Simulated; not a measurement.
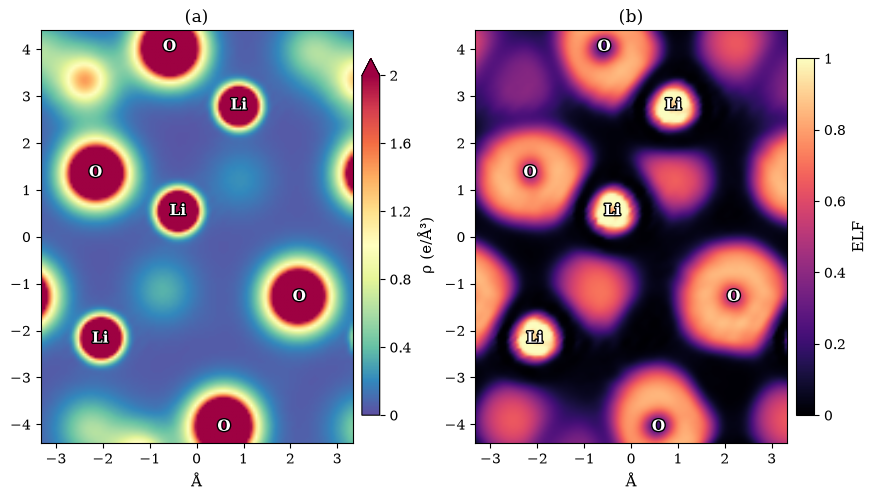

Figure 1: Li7BiO6. (a) valence pseudo-density; (b) ELF on the (11̄0) plane of the conventional cell.

Space group P1; a structure from a database of computed crystals, not necessarily the ambient phase.

Computed with an electronic-structure code, DFT, r2SCAN, plane-wave PAW, default files, scalar-relativistic, frozen cores.

In a PAW calculation such maps are meaningful between the atoms, not at the nuclei.

**Interpret the plot.**

- The section cuts through Li and O sites.
- Atoms just off the plane (Li, 0.8 Å away, Bi, 0.8 Å away and O, 0.9 Å away) can leave unmarked features too.
- Li–O (1.94 Å): ρ is about 0.4 e/Å³ halfway; the ELF peaks at about 0.85 in the valence shell of O, 0.6 Å from its nucleus, and falls to about 0 next to Li (a closed-shell, largely ionic contact).
- Between the atoms the lowest density in this plane is 0.03 e/Å³.
- The features right at Li lie inside the PAW spheres, where the map follows smoothed inner orbitals and isn't to be read closely.

**Does the calculation give a band gap?**

It is gapped, with a Kohn–Sham gap of 2.7 eV on the k-point mesh (the band edges may lie off the mesh, which would make the gap smaller).

Timing: the run behind this (14 atoms in its input) took 59 s on one thread of Intel Xeon Platinum 8488C (Sapphire Rapids), with a peak memory of 0.81 GiB. The command was `dft run input.yaml --threads 1 --pin off --max-ram 3072MiB --backend cpu --events-out ev --progress --plain --runs-dir out`. The host was shared with other jobs. The program was a development build.
